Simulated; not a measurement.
**GaP (F-43m): G0W0 on DFT+U starts**

Wanted: the sensitivity of G0W0 for GaP (F-43m) to the U on Ga d.

Calculated with an electronic-structure code; G0W0 on a series of starts, plane waves, PAW.

**The experiments to reproduce.**

- Gap 2.25 ± 0.04 eV: optical gap from Tauc plot (fundamental, indirect); spectroscopic ellipsometry, Tauc-Lorentz fit and Tauc plot; 300 K; film (GaP layer on Si reference sample) on Si (“Assessment of GaPSb/Si tandem material association properties for photoelectrochemical cells”, 2020, arxiv:2002.02774).

## 1. The starting structure

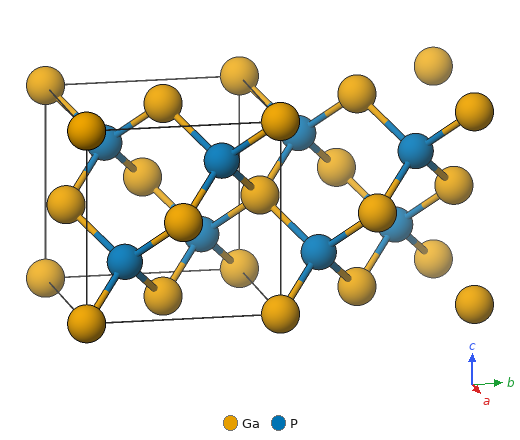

The starting structure, seen slightly off an axis (gallium orange, phosphorus blue). 1×2×1 cells are drawn. This picture shows the conventional cell, with its axes. Bonds to atoms that aren't drawn are left out. Some periodic images of atoms are drawn too.

The cell and positions come from the Crystallography Open Database and are kept as given unless a step says otherwise.

## 2. Start PBE

G0W0 replaces the xc potential by the self-energy, built once from these orbitals. Only a window of levels is corrected, while the sums run over the empty bands that the input names. This step takes PAW set soft_1 files.

This step: G0W0 on PBE, plane waves, PAW; PAW set soft_1.

Input file input.yaml:

```yaml
crystal:
  lattice:
    - [0.0, 2.72525, 2.72525]
    - [2.72525, 0.0, 2.72525]
    - [2.72525, 2.72525, 0.0]
  atoms:
    - { symbol: Ga, position: [0.0, 0.0, 0.0] }
    - { symbol: P, position: [0.25, 0.25, 0.25] }
kpoints:
  mp_grid: { grid: [6, 6, 6] }
hamiltonian:
  xc: pbe
  pseudopotentials: { kind: paw, paw: { folder: soft_1 } }
scf:
  occupations: { method: fixed }
gw:
  n_empty_bands: 168
  ecut_chi: 150.0
  qp_bands: [v2, c2]
  qp_kpoints: band_edges
  screening: { model: contour_deformation }
```

On the command line:

```sh
$ dft run input.yaml --threads 3 --pin off --max-ram 92160MiB --backend cuda --events-out ev --progress --plain --runs-dir out --devices 1 --max-vram 13GiB
```

Numbers of over 12 decimals in the logs are rounded to 6 here.

The log of the run:

```text
GPUs: using 1 of 1 available (devices: 1).
Engine: dft, x86_64-unknown-linux-gnu
Pseudopotentials: kind: paw
Pseudopotential: Ga, paw, valence charge 13, recommended cutoff 420 eV (normal), soft_1/Ga.paw
Pseudopotential: P, paw, valence charge 5, recommended cutoff 420 eV (normal), soft_1/P.paw
Functional definition: PBE
  parameter kappa = 0.804
  parameter beta = 0.066725
  exchange = pbe_x(kappa = kappa, mu = beta*pi^2/3)
  correlation = pbe_c(beta = beta)
device memory: the entry about to start is reckoned to put 0.4 GiB on a device that reports 57.0 GiB free (of which the cap on the GPU budget leaves the run 13.0 GiB)
GPU FFT provider: cuFFT
GPU libraries: cuBLAS 13.8.2, cuFFT 12.4.0, cuSOLVER 12.3.4
Crystal: 2 atoms, lattice volume = 40.481 Å³
Basis set: ecut = 420 eV, 749 PW (Γ)
Bands: 13, of which v1, the nominal top of the filled ones, is band 9 counted from 1 (8 counted from 0)
Symmetry: 24 space group operations
Space group: F-43m (ITA 216), of the structure as read, at distance tolerance 3.4e-5 Å
k-points: 16 of 216 (time reversal used)
Non-local potential: Ga, projectors of the file, l = 0: 2, l = 1: 2, l = 2: 3, l = 3: 1
Non-local potential: P, projectors of the file, l = 0: 2, l = 1: 2, l = 2: 1
PAW form: soft (Blöchl's): semilocal exchange-correlation on the pseudo side does not see the compensation charge
PAW one-centre angular grid: Ga, 590 points (default); XC on 64 Gauss nodes
PAW one-centre angular grid: P, 110 points (default); XC on 64 Gauss nodes
Initial density: superposition of atomic densities (chi_scale 0.1, normalization cell, long waves kept (reshape's long-wave potential 0.00 eV rms))
Initial wavefunctions: pseudopotential atomic-orbital guess
GPU buffer pool allocated for 19683 grid points (all kernels)
GPU transforms: local potential and band sums: pruned to the plane-wave sphere, on 25×25×25
Functional: x = pbe(κ = 0.804, μ = 0.219515), c = pbe(β = 0.066725)
SCF iter   1: F=—  HF=-4539.690141 eV  |F-HF|=—  |Δ(HF+E_count)|=         —  Δρ=4.67e-2  dr2=7.13e-1  ethr=3.10e-3  ⟨swp⟩=5.0  Hψ=1128  notcnv=0  defer=26
preconditioner: auto → none  [insulator: Δε(μ)=1.933 eV  Ē_g=15.338 eV  n_scr=14 (ndim 8)  ℏωp=24.8 eV  f_vac=0.000  ε∞_Penn≈3.6]
SCF iter   2: F=—  HF=-4539.545829 eV  |F-HF|=—  |Δ(HF+E_count)|=   1.44e-1  Δρ=2.18e-2  dr2=1.03e-1  ethr=3.10e-3  ⟨swp⟩=2.2  Hψ=406  notcnv=0  defer=25
SCF iter   3: F=—  HF=-4539.542602 eV  |F-HF|=—  |Δ(HF+E_count)|=   3.23e-3  Δρ=5.62e-3  dr2=1.19e-2  ethr=5.75e-4  ⟨swp⟩=3.0  Hψ=388  notcnv=0  defer=27
SCF iter   4: F=—  HF=-4539.539609 eV  |F-HF|=—  |Δ(HF+E_count)|=   2.99e-3  Δρ=2.24e-3  dr2=8.23e-4  ethr=6.62e-5  ⟨swp⟩=2.5  Hψ=403  notcnv=0  defer=26
SCF iter   5: F=—  HF=-4539.539188 eV  |F-HF|=—  |Δ(HF+E_count)|=   4.22e-4  Δρ=4.55e-4  dr2=3.49e-5  ethr=4.57e-6  ⟨swp⟩=2.0  Hψ=389  notcnv=0  defer=27
SCF iter   6: F=—  HF=-4539.539207 eV  |F-HF|=—  |Δ(HF+E_count)|=   1.97e-5  Δρ=3.96e-5  dr2=2.92e-7  ethr=1.94e-7  ⟨swp⟩=2.5  Hψ=318  notcnv=0  defer=14
SCF iter   7: F=-4539.539208 eV  HF=-4539.539208 eV  |F-HF|=1.69e-8  |Δ(HF+E_count)|=   1.19e-7  Δρ=5.34e-6  dr2=9.94e-9  ethr=5.56e-10  ⟨swp⟩=6.0  Hψ=1136  notcnv=0
SCF 1 converged in 7 iterations: F = -4539.539208 eV  dr2 = 9.94e-9
[...]
device memory: the entry about to start is reckoned to put 0.5 GiB on a device that reports 57.6 GiB free (of which the cap on the GPU budget leaves the run 13.0 GiB)
NSCF: frozen V_eff on 16 k-points, pencils in batches of 32, up to order 52
[...]
device memory: the entry about to start is reckoned to put 2.6 GiB on a device that reports 57.0 GiB free (of which the cap on the GPU budget leaves the run 13.0 GiB)
NSCF: frozen V_eff on 16 k-points
G₀W₀ screening: q 1/16
[... further progress lines ...]
device memory: the entry about to start is reckoned to put 0.3 GiB on a device that reports 56.2 GiB free (of which the cap on the GPU budget leaves the run 13.0 GiB)
NSCF: frozen V_eff on 1 k-points
device memory: the entry about to start is reckoned to put 0.3 GiB on a device that reports 56.0 GiB free (of which the cap on the GPU budget leaves the run 13.0 GiB)
NSCF: frozen V_eff on 1 k-points
SCF converged after 7 iterations
Free energy (F): -4539.539208 eV
Harris-Foulkes:  -4539.539208 eV  (|F-HF|=1.69e-8)
Internal energy: -4539.539208 eV  (E = F + TS)
E sigma→0 (E₀):  -4539.539208 eV
Fermi energy:    7.078763 eV
--- Per-component energies (eV) ---
  E_band       = -58.400498
  E_kinetic    = 180.918918
  E_local      = -1675.943166  (includes V_loc(G=0)·N_el)
  E_nonlocal   = -60.041374
  E_hartree    = 1014.885530
  E_xc         = -136.380180
  E_vxc        = -117.215112  (∫ρ·V_xc dr)
  E_paw        = -2550.333779  (= ΣΔE_a)
  E_vpaw       = -415.887879  (= ΣTr[D̂ρ^β])
  E_aug_tail   = -0.000212  (compensation charges beyond the density's cutoff)
  E_ewald      = -1312.644944
  E_smearing   = -0.000000  (= −TS)
  E_closure    = 0.000000  (closes the sum)
  Σ components = -4539.539208   (vs F -4539.539208, Δ=0.00e0)
--- Band table (eV; the first three rows and the last of 16) ---
  k-point 0: bands = [... 5 lower, -5.4139, 7.0788, 7.0788, 7.0788, 8.9069, 10.9607, 10.9607, 10.9607]
  k-point 1: bands = [... 5 lower, -5.0574, 4.6919, 6.7076, 6.7076, 9.4924, 11.5091, 11.5091, 12.1044]
  k-point 2: bands = [... 5 lower, -4.1096, 1.8715, 6.1714, 6.1714, 8.9772, 11.8859, 11.8859, 14.6761]
  k-point 15: bands = [... 5 lower, -2.3773, 0.4726, 3.7027, 3.8151, 10.5542, 10.7246, 14.6266, 14.6495]
--- G₀W₀: contour deformation, 7 samples at zero and on the imaginary axis and 2 off it, 216 q-points, 168 empty bands' worth ---
  eigenvalues of the whole cell's RPA ε∞ on this k-mesh (on a slab, of 1 + 4πα/V) = 12.1585, 12.1585, 12.1585; static W/v taken at q = 0 is 0.082247
  bands read: the sum over 177 bands ends inside a degenerate multiplet in 4 slots, whose members it reads at an even weight; the widest, k=0: bands 177 to 179 (counted from 1) at 1/3 each
  gw.qp_kpoints: band_edges: 9 of 16 stored k-points solved, in 1 pass; an edge of the gap read off the rows below is read off those points alone
    valence top: of the k-points left out ik 8 came nearest to being solved in a further pass, in band 9 (counted from 1, as in the quasiparticle table): it holds the edge there only if its correction is more favourable than any solved in that band by at least 0.513 eV; those differ by 0.101 eV
    conduction bottom: of the k-points left out ik 11 came nearest to being solved in a further pass, in band 10 (counted from 1, as in the quasiparticle table): it holds the edge there only if its correction is more favourable than any solved in that band by at least 0.856 eV; those differ by 0.336 eV
    ik  band        ε_KS         Σx   Σc(E_QP)       V_xc       Z   E_QP_lin       E_QP  E_QP is
     0     8      7.0788   -17.1492     1.1590   -15.4018  0.7650     6.4866     6.4903  root
     0     9      7.0788   -17.1492     1.1590   -15.4018  0.7650     6.4866     6.4903  root
     0    10      8.9069   -10.7786    -4.2067   -15.2416  0.7779     9.1639     9.1632  root
     0    11     10.9607    -7.4683    -4.3963   -12.0284  0.7730    11.1249    11.1245  root
     1     8      6.7076   -16.8314     1.2503   -14.9800  0.7637     6.1023     6.1065  root
     1     9      6.7076   -16.8314     1.2503   -14.9800  0.7637     6.1023     6.1065  root
     1    10      9.4924    -9.4843    -4.2024   -13.9014  0.7768     9.7076     9.7071  root
     1    11     11.5091    -7.5971    -4.5721   -12.3422  0.7651    11.6827    11.6822  root
     2     8      6.1714   -16.6350     1.4604   -14.5463  0.7603     5.5381     5.5432  root
     2     9      6.1714   -16.6350     1.4604   -14.5463  0.7603     5.5381     5.5432  root
     2    10      8.9772    -9.2695    -4.0282   -13.4711  0.7816     9.1509     9.1506  root
     2    11     11.8859    -7.2227    -4.6761   -12.0549  0.7619    12.0425    12.0420  root
     3     8      5.9597   -16.5970     1.5515   -14.4060  0.7587     5.3148     5.3203  root
     3     9      5.9597   -16.5970     1.5515   -14.4060  0.7587     5.3148     5.3203  root
[...]
10    11     10.6166    -7.6581    -4.3526   -12.0955  0.7722    10.7015    10.7014  root
    12     8      4.3940   -16.0083     2.1507   -13.1681  0.7416     3.6951     3.7046  root
    12     9      4.3940   -16.0083     2.1507   -13.1681  0.7416     3.6951     3.7046  root
    12    10      8.7295    -6.9039    -3.7664   -10.5911  0.7926     8.6503     8.6502  root
    12    11      8.9004    -7.9337    -3.8923   -11.8975  0.7849     8.9719     8.9719  root
```

It took 19 s on 1 × NVIDIA H100 80GB HBM3 (shared by 6 runs) with 3 threads of AMD EPYC 7R13 (Zen 3), shared host; peak memory 1.1 GiB.

Numbers from this step:

```
bands summed                                 : 177
RPA ε∞ on this mesh (eigenvalues)            : 12.16, 12.16, 12.16
plane waves in the screening matrix          : 169
q-points in the mesh                         : 216
G0W0 gap on the mesh                         : 2.160 eV
k of the valence top                         : 0, 0, 0
k of the conduction bottom                   : 0, -0.5, -0.5
starting gap on the mesh                     : 1.651 eV
Z at the valence top                         : 0.7650
Z at the conduction bottom                   : 0.7926
least direct G0W0 gap on the computed points : 2.673 eV
```

The gap on the mesh goes from 1.65 eV to 2.16 eV, a correction of +0.51 eV. Between the two edge states, bare exchange in place of the xc potential would open the gap by 5.43 eV, and correlation takes back 4.93 eV.

## 3. Start PBE+U(Ga-d,3)

A Hubbard term shifts the chosen shell in the start, and with it the screening and the orbitals.

This step: G0W0 on PBE+U, plane waves, PAW; PAW set soft_1.

input.yaml, as its differences from that of step 2:

```diff
@@ -12,2 +12,5 @@
   xc: pbe
+  hubbard:
+    projectors: ortho-atomic
+    sites: [{ species: Ga, l: d, u_eff: 3.0 }]
   pseudopotentials: { kind: paw, paw: { folder: soft_1 } }
```

The log of the run:

```text
GPUs: using 1 of 1 available (devices: 1).
[...]
GPU FFT provider: cuFFT
GPU libraries: cuBLAS 13.8.2, cuFFT 12.4.0, cuSOLVER 12.3.4
Crystal: 2 atoms, lattice volume = 40.481 Å³
Basis set: ecut = 420 eV, 749 PW (Γ)
Bands: 13, of which v1, the nominal top of the filled ones, is band 9 counted from 1 (8 counted from 0)
Symmetry: 24 space group operations
[...]
k-points: 16 of 216 (time reversal used)
[...]
GPU buffer pool allocated for 19683 grid points (all kernels)
[...]
SCF iter   1: F=—  HF=-4539.673760 eV  |F-HF|=—  |Δ(HF+E_count)|=         —  Δρ=4.72e-2  dr2=7.18e-1  ethr=3.10e-3  ⟨swp⟩=5.0  Hψ=1128  notcnv=0  defer=26
[...]
SCF iter   7: F=-4539.523542 eV  HF=-4539.523542 eV  |F-HF|=1.77e-8  |Δ(HF+E_count)|=   2.11e-7  Δρ=5.41e-6  dr2=9.96e-9  ethr=5.56e-10  ⟨swp⟩=5.9  Hψ=1130  notcnv=0
SCF 1 converged in 7 iterations: F = -4539.523542 eV  dr2 = 9.96e-9
[...]
Occupation matrices written to <dir>
[...]
0     8      7.0683   -17.0315     1.1408   -15.3121  0.7651     6.4860     6.4896  root
     0     9      7.0683   -17.0315     1.1408   -15.3121  0.7651     6.4860     6.4896  root
     0    10      8.9110   -10.7710    -4.2049   -15.2352  0.7781     9.1710     9.1703  root
     0    11     10.9631    -7.4583    -4.3960   -12.0209  0.7733    11.1301    11.1297  root
     1     8      6.6986   -16.7294     1.2342   -14.9026  0.7638     6.1020     6.1061  root
     1     9      6.6986   -16.7294     1.2342   -14.9026  0.7638     6.1020     6.1061  root
     1    10      9.4952    -9.4719    -4.2020   -13.8920  0.7771     9.7139     9.7133  root
     1    11     11.5109    -7.5804    -4.5725   -12.3292  0.7654    11.6877    11.6872  root
[...]
12     8      4.3924   -15.9790     2.1434   -13.1475  0.7418     3.6949     3.7043  root
    12     9      4.3924   -15.9790     2.1434   -13.1475  0.7418     3.6949     3.7043  root
    12    10      8.7272    -6.8507    -3.7720   -10.5466  0.7929     8.6512     8.6511  root
    12    11      8.8998    -7.8882    -3.8972   -11.8614  0.7852     8.9758     8.9758  root
[key lines of the parts left out:]
SCF converged after 7 iterations
Free energy (F): -4539.523542 eV
Fermi energy:    7.068282 eV
```

The job ended after 9.5 s (1 × NVIDIA H100 80GB HBM3 (shared by 6 runs) with 3 threads; peak memory 1.1 GiB; 12 s of CPU time).

Numbers from this step:

| Quantity | Value |
| --- | --- |
| bands summed | 177 |
| RPA ε∞ on this mesh (eigenvalues) | 12.09, 12.09, 12.09 |
| plane waves in the screening matrix | 169 |
| q-points in the mesh | 216 |
| G0W0 gap on the mesh | 2.162 eV |
| k of the valence top | 0, 0, 0 |
| k of the conduction bottom | 0, -0.5, -0.5 |
| starting gap on the mesh | 1.659 eV |
| Z at the valence top | 0.7651 |
| Z at the conduction bottom | 0.7929 |
| least direct G0W0 gap on the computed points | 2.681 eV |

Against the run with 6×6×6 mesh, 168 empty bands, screening to 150 eV, PAW set soft_1 files on PBE, the gap moves by +0.002 eV.

## 4. Start PBE+U(Ga-d,4)

input.yaml, as its differences from that of step 3:

```diff
@@ -14,3 +14,3 @@
     projectors: ortho-atomic
-    sites: [{ species: Ga, l: d, u_eff: 3.0 }]
+    sites: [{ species: Ga, l: d, u_eff: 4.0 }]
   pseudopotentials: { kind: paw, paw: { folder: soft_1 } }
```

The log of the run:

```text
GPUs: using 1 of 1 available (devices: 1).
[...]
GPU FFT provider: cuFFT
GPU libraries: cuBLAS 13.8.2, cuFFT 12.4.0, cuSOLVER 12.3.4
Crystal: 2 atoms, lattice volume = 40.481 Å³
Basis set: ecut = 420 eV, 749 PW (Γ)
Bands: 13, of which v1, the nominal top of the filled ones, is band 9 counted from 1 (8 counted from 0)
Symmetry: 24 space group operations
[...]
k-points: 16 of 216 (time reversal used)
[...]
1    11     11.5114    -7.5754    -4.5726   -12.3253  0.7655    11.6892    11.6887  root
[...]
12     8      4.3920   -15.9710     2.1414   -13.1418  0.7418     3.6948     3.7042  root
    12     9      4.3920   -15.9710     2.1414   -13.1418  0.7418     3.6948     3.7042  root
    12    10      8.7265    -6.8350    -3.7735   -10.5334  0.7930     8.6514     8.6513  root
    12    11      8.8996    -7.8748    -3.8986   -11.8507  0.7852     8.9770     8.9769  root
[key lines of the parts left out:]
SCF converged after 7 iterations
Free energy (F): -4539.518736 eV
Fermi energy:    7.065197 eV
```

The job ended after 10 s (1 × NVIDIA H100 80GB HBM3 (shared by 6 runs) with 3 threads; peak memory 1.1 GiB).

Numbers from this step:

```yaml
bands_summed: 177
rpa_eps_infinity_on_this_mesh_eigenvalues: 12.07, 12.07, 12.07
plane_waves_in_the_screening_matrix: 169
g0w0_gap_on_the_mesh: 2.162 eV
k_of_the_valence_top: 0, 0, 0
k_of_the_conduction_bottom: 0, -0.5, -0.5
starting_gap_on_the_mesh: 1.661 eV
least_direct_g0w0_gap_on_the_computed_points: 2.684 eV
```

Against the run with 6×6×6 mesh, 168 empty bands, screening to 150 eV, PAW set soft_1 files on PBE+U(Ga-d,3), the gap moves by +0.001 eV.

## 5. Start PBE+U(Ga-d,5)

input.yaml, as its differences from that of step 4:

```diff
@@ -14,3 +14,3 @@
     projectors: ortho-atomic
-    sites: [{ species: Ga, l: d, u_eff: 4.0 }]
+    sites: [{ species: Ga, l: d, u_eff: 5.0 }]
   pseudopotentials: { kind: paw, paw: { folder: soft_1 } }
```

The log of the run:

```text
GPUs: using 1 of 1 available (devices: 1).
[...]
GPU FFT provider: cuFFT
GPU libraries: cuBLAS 13.8.2, cuFFT 12.4.0, cuSOLVER 12.3.4
Crystal: 2 atoms, lattice volume = 40.481 Å³
Basis set: ecut = 420 eV, 749 PW (Γ)
Bands: 13, of which v1, the nominal top of the filled ones, is band 9 counted from 1 (8 counted from 0)
Symmetry: 24 space group operations
[...]
k-points: 16 of 216 (time reversal used)
[...]
1    11     11.5119    -7.5706    -4.5727   -12.3215  0.7655    11.6906    11.6901  root
[...]
12     8      4.3916   -15.9637     2.1396   -13.1365  0.7419     3.6946     3.7040  root
    12     9      4.3916   -15.9637     2.1396   -13.1365  0.7419     3.6946     3.7040  root
    12    10      8.7259    -6.8202    -3.7750   -10.5208  0.7930     8.6516     8.6515  root
    12    11      8.8994    -7.8622    -3.8998   -11.8405  0.7853     8.9780     8.9780  root
[key lines of the parts left out:]
SCF converged after 7 iterations
Free energy (F): -4539.514118 eV
Fermi energy:    7.062282 eV
```

Elapsed: 7.6 s, on 1 × NVIDIA H100 80GB HBM3 (shared by 6 runs) with 3 threads; peak memory 1.1 GiB; 12 s of CPU time.

This step gave:

- bands summed: 177
- RPA ε∞ on this mesh (eigenvalues): 12.05, 12.05, 12.05
- plane waves in the screening matrix: 169
- G0W0 gap on the mesh: 2.163 eV
- k of the valence top: 0, 0, 0
- k of the conduction bottom: 0, -0.5, -0.5
- starting gap on the mesh: 1.664 eV
- least direct G0W0 gap on the computed points: 2.686 eV

Against the run with 6×6×6 mesh, 168 empty bands, screening to 150 eV, PAW set soft_1 files on PBE+U(Ga-d,4), the gap moves by +0.001 eV.

## 6. The series

All with 6×6×6 mesh, 168 empty bands, screening to 150 eV, PAW set soft_1 files. Times are wall times on 1 × NVIDIA H100 80GB HBM3 (shared by 6 runs) with 3 threads of AMD EPYC 7R13 (Zen 3), shared host, good to a factor of about two.

| U on Ga d (eV) | starting gap (eV) | G0W0 gap (eV) | shift (eV) | mean RPA ε∞ | time |
| --- | --- | --- | --- | --- | --- |
| 0 | 1.65 | 2.16 | +0.51 | 12.16 | 19 s |
| 3 | 1.66 | 2.16 | +0.50 | 12.09 | 9.5 s |
| 4 | 1.66 | 2.16 | +0.50 | 12.07 | 10 s |
| 5 | 1.66 | 2.16 | +0.50 | 12.05 | 7.6 s |

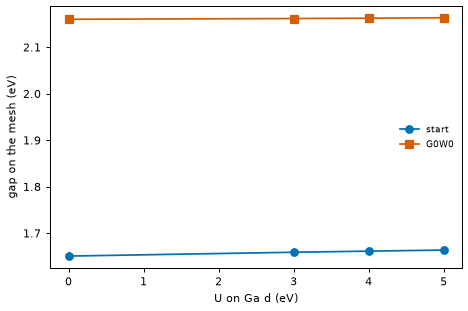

Starting and G0W0 gaps against the U on Ga d.

## 7. What came out

```
PBE           : start 1.65 eV, G0W0 2.16 eV
PBE+U(Ga-d,3) : start 1.66 eV, G0W0 2.16 eV
PBE+U(Ga-d,4) : start 1.66 eV, G0W0 2.16 eV
PBE+U(Ga-d,5) : start 1.66 eV, G0W0 2.16 eV
known limits  : not at the basis limit; no spin-orbit coupling
```

What this shows: From 0 to 5 eV the starting gap changes by +0.01 eV and the G0W0 gap by +0.003 eV, while the mean ε∞ goes from 12.16 to 12.05. The correction stays positive over the whole series, so no start here reproduces itself. Against experiment, by G0W0@PBE: the gap of 2.16 eV lies −0.09 eV from the measured 2.25 ± 0.04 eV (indirect, 300 K, on Si, 2020). The fundamental gap at the top of the series is 2.16 eV. These are gaps on a coarse mesh. The calculation has static nuclei and no excitons; a measured gap holds zero-point and thermal motion, which mostly lowers it. Bands and cutoff are finite, so the gap is not at the basis limit. The miss can reach some tenths of an eV and take either sign; the mesh is an error of its own. The many-body steps are scalar-relativistic: spin-orbit coupling is not in them.

[Paths, hosts, dates, memory and timing lines, banners, echoed tables and standing remarks are left out of the program output.]

[Logs are printed without paths, hosts, clocks, repeated set-up lines and the standing remarks that a program may print on its own settings, such as how far it seeks lower states.]

[Runs of the session that timed out or met a known fault of the program may be left out.]

[Cells called generated may have been cut or substituted from an entry of the Crystallography Open Database or the Materials Project.]

[Hosts, paths, dates, database ids (printed as entryN), source tags and the programs' standing remarks are cut or masked in the printed files.]
